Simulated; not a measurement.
# B2O3 (Cmc2_1): the host for defect calculations, part 3 of 3

Before any defect goes in: B2O3 (Cmc2_1) at rest, and how it screens a charge.

Plane-wave PAW DFPT, PBEsol; dielectric tensors, Born charges and zone-centre modes of the host (the session's first sound run).

So far. Step 2 (Dielectric tensors of the host): The principal values of the electronic dielectric tensor are 2.97, 3.02 and 3.12. The principal values of the static dielectric tensor are 6.24, 6.26 and 6.32.

### Step 5. Host on a dense mesh

This step: plane-wave PAW DFT, PBEsol; single point of the defect-free host, a test of the k-point sampling.

System of this step: B2O3 (Cmc2_1). Symmetry: Cmc2_1, No. 36, orthorhombic system. The conventional cell has a = 7.826 Å, b = 4.624 Å, c = 4.134 Å, α = 90.00°, β = 90.00°, γ = 90.00°. Nearest to B lie 4 O at 1.38 to 1.51 Å. Nearest to O lie 2 B at 1.38 Å. Nearest to O lie 3 B at 1.50 to 1.51 Å. Farther neighbours and most contacts between anions are not listed.

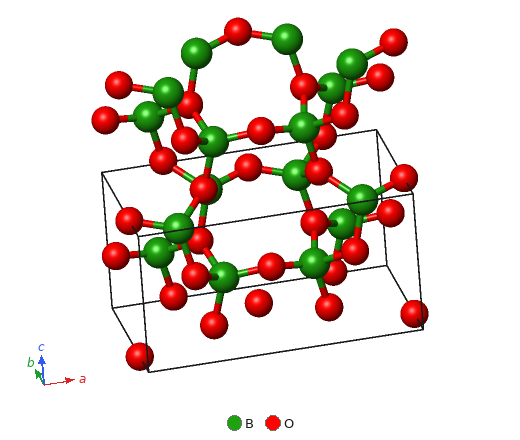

The cell of this step (boron green, oxygen red). Bonds to atoms that aren't drawn are left out. 1×1×2 conventional cells are drawn. Some periodic images of atoms are drawn too.

dense/input.yaml

```yaml
crystal:
  lattice:
    - [3.9130682621, -2.3121251447, 0.0]
    - [3.9130682621, 2.3121251447, 0.0]
    - [0.0, 0.0, 4.13440522]
  atoms:
    - { symbol: B, position: [0.0063255009, 0.3239484539, 0.5676910035] }
    - { symbol: B, position: [0.9936744991, 0.6760515461, 0.0676910035] }
    - { symbol: B, position: [0.3239484539, 0.0063255009, 0.0676910035] }
    - { symbol: B, position: [0.6760515461, 0.9936744991, 0.5676910035] }
    - { symbol: O, position: [0.7551860345, 0.2448139655, 0.5000108628] }
    - { symbol: O, position: [0.2448139655, 0.7551860345, 1.08628e-05] }
    - { symbol: O, position: [0.9208868065, 0.6603024155, 0.4186045602] }
    - { symbol: O, position: [0.0791131935, 0.3396975845, 0.9186045602] }
    - { symbol: O, position: [0.6603024155, 0.9208868065, 0.9186045602] }
    - { symbol: O, position: [0.3396975845, 0.0791131935, 0.4186045602] }
basis:
  ecutwfc: 420
  xc_grid: 2
hamiltonian:
  xc: pbesol
kpoints:
  mp_grid: { grid: [7, 7, 7] }
scf:
  occupations: { method: fermi_dirac, width: 0.01 }
  max_iter: 100
  lower_state_search: "off"
checkpoint:
  write: "../dense.run"
  compress: false
  write_wavefunctions: false
  write_every: 100000
```

Started as:

```sh
> dft run input.yaml --threads 4 --pin off --max-ram 9420MiB --backend cpu --events-out ev --progress --plain --runs-dir out
```

Numbers of over 12 decimals in the logs are rounded to 6 here.

The program printed:

```text
[...]
Crystal: 10 atoms, lattice volume = 74.812 Å³
Basis set: ecut = 420 eV, 1467 PW (Γ), exchange–correlation on 64×64×60 points (8 copies of the dense FFT grid, shifted against one another)
Bands: 34, of which v1, the nominal top of the filled ones, is band 24 counted from 1 (23 counted from 0)
Symmetry: 4 space group operations
[...]
k-points: 64 of 343 (time reversal used)
[...]
SCF iter   1: F=—  HF=-3984.957862 eV  |F-HF|=—  |Δ(HF+E_count)|=         —  Δρ=1.05e-2  dr2=5.21e-2  ethr=1.77e-3  ⟨swp⟩=6.0  Hψ=9862  notcnv=0  defer=7
[...]
SCF iter   3: F=—  HF=-3984.943653 eV  |F-HF|=—  |Δ(HF+E_count)|=   1.17e-4  Δρ=1.04e-3  dr2=5.41e-4  ethr=4.82e-6  ⟨swp⟩=2.9  Hψ=3284  notcnv=0  defer=201
automatic band count: iteration 3 solves 33 bands in place of 34: the levels show a gap, and the empty bands left out lie too high to hold charge; the band table lists the bands solved (type scf.n_extra_bands for more)
SCF iter   4: F=—  HF=-3984.943642 eV  |F-HF|=—  |Δ(HF+E_count)|=   1.12e-5  Δρ=1.65e-4  dr2=1.22e-5  ethr=1.13e-6  ⟨swp⟩=2.1  Hψ=3523  notcnv=0  defer=201
[...]
SCF iter   7: F=-3984.943635 eV  HF=-3984.943635 eV  |F-HF|=2.90e-9  |Δ(HF+E_count)|=   9.44e-8  Δρ=3.56e-6  dr2=9.75e-9  ethr=2.08e-10  ⟨swp⟩=3.0  Hψ=4298  notcnv=0
SCF 1 converged in 7 iterations: F = -3984.943635 eV  dr2 = 9.75e-9
[...]
SCF converged after 7 iterations
Free energy (F): -3984.943635 eV
[...]
Internal energy: -3984.943635 eV  (E = F + TS)
E sigma→0 (E₀):  -3984.943635 eV
Fermi energy:    10.047091 eV
[...]
```

The job ended after 3.5 s (4 threads of Arm Neoverse V1, shared host; peak memory 0.39 GiB).

### Step 6. Defect free supercell at the zone centre

System of this step: B2O3 (Cmc2_1). Symmetry: Cmc2_1, No. 36, orthorhombic system. The conventional cell has a = 7.826 Å, b = 4.624 Å, c = 4.134 Å, α = 90.00°, β = 90.00°, γ = 90.00°. Nearest to B lie 4 O at 1.38 to 1.51 Å. Nearest to O lie 2 B at 1.38 Å. O has 3 B at 1.50 to 1.51 Å nearest. Farther neighbours and most contacts between anions are not listed.

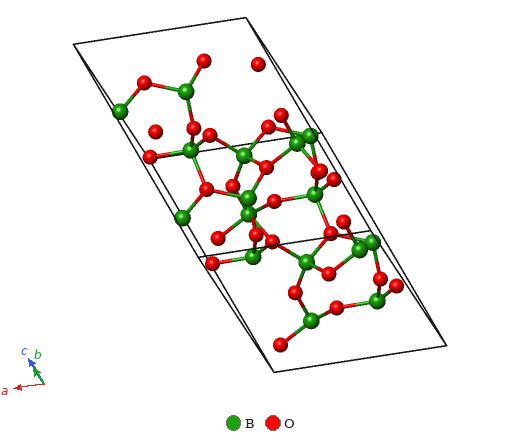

The cell of this step (boron green, oxygen red). Bonds to atoms that aren't drawn are left out. Some periodic images of atoms are drawn too.

pristine.sampling_gamma/input.yaml

```yaml
crystal:
  lattice:
    - [0.0, -4.6242502893, -4.13440522]
    - [7.8261365242, 0.0, -4.13440522]
    - [7.8261365242, -4.6242502893, 0.0]
  atoms:
    - { symbol: B, position: [0.0541802713, 0.3781287252, 0.2870082522] }
    - { symbol: B, position: [0.0541802713, 0.3781287252, 0.7870082522] }
    - { symbol: B, position: [0.5541802713, 0.8781287252, 0.2870082522] }
    - { symbol: B, position: [0.5541802713, 0.8781287252, 0.7870082522] }
    - { symbol: B, position: [0.1281287252, 0.8041802713, 0.0306827513] }
    - { symbol: B, position: [0.1281287252, 0.8041802713, 0.5306827513] }
    - { symbol: B, position: [0.6281287252, 0.3041802713, 0.0306827513] }
    - { symbol: B, position: [0.6281287252, 0.3041802713, 0.5306827513] }
    - { symbol: B, position: [0.4629917478, 0.4693172487, 0.1958197287] }
    - { symbol: B, position: [0.4629917478, 0.4693172487, 0.6958197287] }
    - { symbol: B, position: [0.9629917478, 0.9693172487, 0.1958197287] }
    - { symbol: B, position: [0.9629917478, 0.9693172487, 0.6958197287] }
    - { symbol: B, position: [0.2193172487, 0.2129917478, 0.1218712748] }
    - { symbol: B, position: [0.2193172487, 0.2129917478, 0.6218712748] }
    - { symbol: B, position: [0.7193172487, 0.7129917478, 0.1218712748] }
    - { symbol: B, position: [0.7193172487, 0.7129917478, 0.6218712748] }
    - { symbol: O, position: [0.1275875859, 0.3724015514, 0.1275984486] }
    - { symbol: O, position: [0.1275875859, 0.3724015514, 0.6275984486] }
    - { symbol: O, position: [0.6275875859, 0.8724015514, 0.1275984486] }
    - { symbol: O, position: [0.6275875859, 0.8724015514, 0.6275984486] }
    - { symbol: O, position: [0.1224015514, 0.8775875859, 0.1224124141] }
    - { symbol: O, position: [0.1224015514, 0.8775875859, 0.6224124141] }
    - { symbol: O, position: [0.6224015514, 0.3775875859, 0.1224124141] }
    - { symbol: O, position: [0.6224015514, 0.3775875859, 0.6224124141] }
    - { symbol: O, position: [0.4605465122, 0.1208489277, 0.1697456833] }
    - { symbol: O, position: [0.4605465122, 0.1208489277, 0.6697456833] }
    - { symbol: O, position: [0.9605465122, 0.6208489277, 0.1697456833] }
    - { symbol: O, position: [0.9605465122, 0.6208489277, 0.6697456833] }
    - { symbol: O, position: [0.3708489277, 0.7105465122, 0.4988588768] }
    - { symbol: O, position: [0.3708489277, 0.7105465122, 0.9988588768] }
    - { symbol: O, position: [0.8708489277, 0.2105465122, 0.4988588768] }
    - { symbol: O, position: [0.8708489277, 0.2105465122, 0.9988588768] }
    - { symbol: O, position: [0.0802543167, 0.0011411232, 0.2894534878] }
    - { symbol: O, position: [0.0802543167, 0.0011411232, 0.7894534878] }
    - { symbol: O, position: [0.5802543167, 0.5011411232, 0.2894534878] }
    - { symbol: O, position: [0.5802543167, 0.5011411232, 0.7894534878] }
    - { symbol: O, position: [0.2511411232, 0.3302543167, 0.3791510723] }
    - { symbol: O, position: [0.2511411232, 0.3302543167, 0.8791510723] }
    - { symbol: O, position: [0.7511411232, 0.8302543167, 0.3791510723] }
    - { symbol: O, position: [0.7511411232, 0.8302543167, 0.8791510723] }
basis:
  ecutwfc: 420
  xc_grid: 2
hamiltonian:
  xc: pbesol
kpoints:
  mp_grid: { grid: [1, 1, 1] }
scf:
  occupations: { method: fermi_dirac, width: 0.01 }
  max_iter: 100
  lower_state_search: "off"
checkpoint:
  write: "../pristine.sampling_gamma.run"
  compress: false
  write_wavefunctions: false
  write_every: 100000
```

The program printed:

```text
[...]
Crystal: 40 atoms, lattice volume = 299.248 Å³
Basis set: ecut = 420 eV, 5865 PW (Γ), exchange–correlation on 90×120×128 points (8 copies of the dense FFT grid, shifted against one another)
Bands: 136, of which v1, the nominal top of the filled ones, is band 96 counted from 1 (95 counted from 0)
Symmetry: 16 space group operations
[...]
k-points: 1
[...]
SCF iter   1: F=—  HF=-15939.335877 eV  |F-HF|=—  |Δ(HF+E_count)|=         —  Δρ=1.02e-2  dr2=1.90e-1  ethr=1.77e-3  ⟨swp⟩=6.0  Hψ=591  notcnv=0  defer=5
[...]
SCF iter   7: F=-15939.285590 eV  HF=-15939.285590 eV  |F-HF|=1.17e-8  |Δ(HF+E_count)|=   2.96e-7  Δρ=1.54e-6  dr2=9.28e-9  ethr=5.21e-11  ⟨swp⟩=3.0  Hψ=228  notcnv=0
SCF 1 converged in 7 iterations: F = -15939.285590 eV  dr2 = 9.28e-9
[...]
SCF converged after 7 iterations
Free energy (F): -15939.285590 eV
[...]
Internal energy: -15939.285590 eV  (E = F + TS)
E sigma→0 (E₀):  -15939.285590 eV
Fermi energy:    9.919511 eV
[...]
```

Wall time 0.95 s (4 threads); peak memory 0.44 GiB; 3.1 s of CPU time.

### Step 7. Defect free supercell at the quarter point

The supercell is run at one point off the zone centre, to see how far that sampling misses the dense mesh.

pristine.sampling_quarter/input.yaml, as its differences from pristine.sampling_gamma/input.yaml of step 6:

```diff
@@ -52,3 +52,3 @@
 kpoints:
-  mp_grid: { grid: [1, 1, 1] }
+  mp_grid: { grid: [1, 1, 1], shift: [0.25, 0.25, 0.25] }
 scf:
@@ -58,3 +58,3 @@
 checkpoint:
-  write: "../pristine.sampling_gamma.run"
+  write: "../pristine.sampling_quarter.run"
   compress: false
```

The program printed:

```text
[...]
Crystal: 40 atoms, lattice volume = 299.248 Å³
Basis set: ecut = 420 eV, 5865 PW (Γ), exchange–correlation on 90×120×128 points (8 copies of the dense FFT grid, shifted against one another)
Bands: 136, of which v1, the nominal top of the filled ones, is band 96 counted from 1 (95 counted from 0)
Symmetry: 4 space group operations
k-points: 1
[...]
SCF iter   1: F=—  HF=-15939.614693 eV  |F-HF|=—  |Δ(HF+E_count)|=         —  Δρ=1.03e-2  dr2=1.99e-1  ethr=1.77e-3  ⟨swp⟩=6.0  Hψ=558  notcnv=0  defer=23
[...]
SCF iter   7: F=-15939.559797 eV  HF=-15939.559797 eV  |F-HF|=1.07e-8  |Δ(HF+E_count)|=   3.96e-7  Δρ=2.13e-6  dr2=1.44e-8  ethr=5.21e-11  ⟨swp⟩=3.0  Hψ=232  notcnv=0
SCF 1 converged in 7 iterations: F = -15939.559797 eV  dr2 = 1.44e-8
[...]
SCF converged after 7 iterations
Free energy (F): -15939.559797 eV
[...]
Internal energy: -15939.559797 eV  (E = F + TS)
E sigma→0 (E₀):  -15939.559797 eV
Fermi energy:    10.172297 eV
[...]
```

The job ended after 1.7 s (4 threads; peak memory 0.53 GiB).

### Step 8. Outcome

```yaml
electronic_dielectric_constant: principal values (2.97, 3.02, 3.12)
static_dielectric_constant: principal values (6.24, 6.26, 6.32)
gap_on_the_k_mesh_of_the_response_run_pbesol: 8.44 eV
supercell_relaxed_in_its_symmetry_less_the_displaced_and_relaxed_one: 0.000 eV
energy_an_atom_at_the_zone_centre_alone_less_that_on_the_dense_mesh: 0.012 eV
energy_an_atom_at_one_point_at_less_that_on_the_dense_mesh: 0.005 eV
```

Step 4: The energy fell by 1.839 eV from the randomly displaced start; the atoms end within 0.005 Å of the sites as typed, once the mean shift is taken out. The displaced cell ends within 0.01 eV of the symmetric one relaxed in its symmetry, so no lower structure shows in this supercell. The k-mesh can miss the band edges, so this gap is an upper bound at this level. All at zero temperature.

[Logs are printed without paths, hosts, clocks, repeated set-up lines and the standing remarks that a program may print on its own settings, such as how far it seeks lower states.]

[Hosts, paths, dates, database ids (printed as entryN), source tags and the programs' standing remarks are cut or masked in the printed files.]

[Runs of the host that timed out are not shown.]

[For some hosts the program warned that the k-mesh of the response run may be too coarse for force constants and the static dielectric constant; such warnings are not always shown.]
